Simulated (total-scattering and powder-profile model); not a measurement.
# FeSi: G(r) from the crystal structure

FeSi (space group P2₁3, No. 198), a = 4.551 Å. G(r) = 4πr(ρ(r) − ρ₀) was simulated for X-rays from the atoms' positions and thermal motion, cut at Q = 24 Å⁻¹ as a measurement would be.

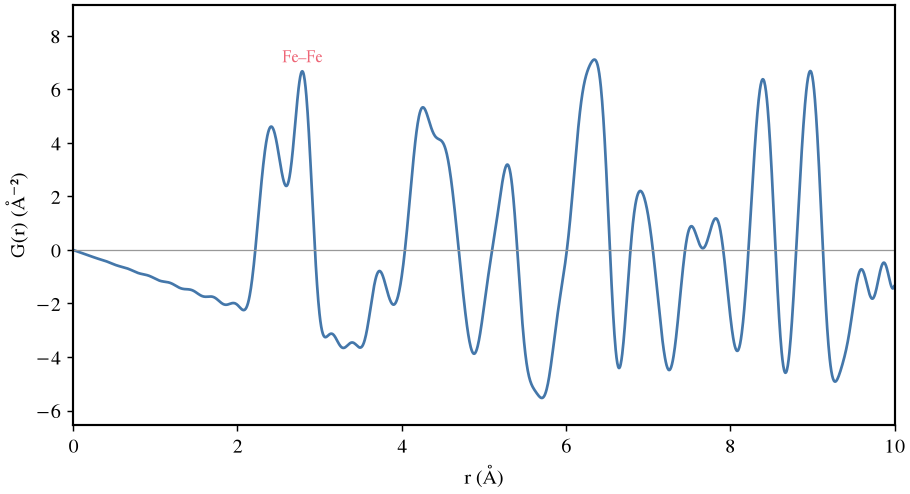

The first peak, at 2.41 Å, comes from Fe–Si pairs: in the structure Fe has four Si neighbours at 2.32 to 2.37 Å. Fe–Si pairs at 2.55 Å lie under the same peak or beside it. Next come Fe–Fe pairs at 2.79 Å and Si–Si pairs at 2.82 Å. With X-rays a pair counts by the product of its electrons: Fe–Fe weighs 3.4 times as much as Si–Si. Below the first distance there are no pairs, so G(r) falls along −4πρ₀r, here with ρ₀ = 0.085 atoms/Å³; the ripples on that line and between the peaks come from the cut at Q = 24 Å⁻¹.

```
 pair  distance (Å)  neighbours per first atom
Fe–Si  2.32 to 2.37                          4
Fe–Si          2.55                          3
Fe–Fe          2.79                          6
Si–Si          2.82                          6
Fe–Si          3.73                          3
Si–Si          3.95                          6
Fe–Fe          4.15                          6
```
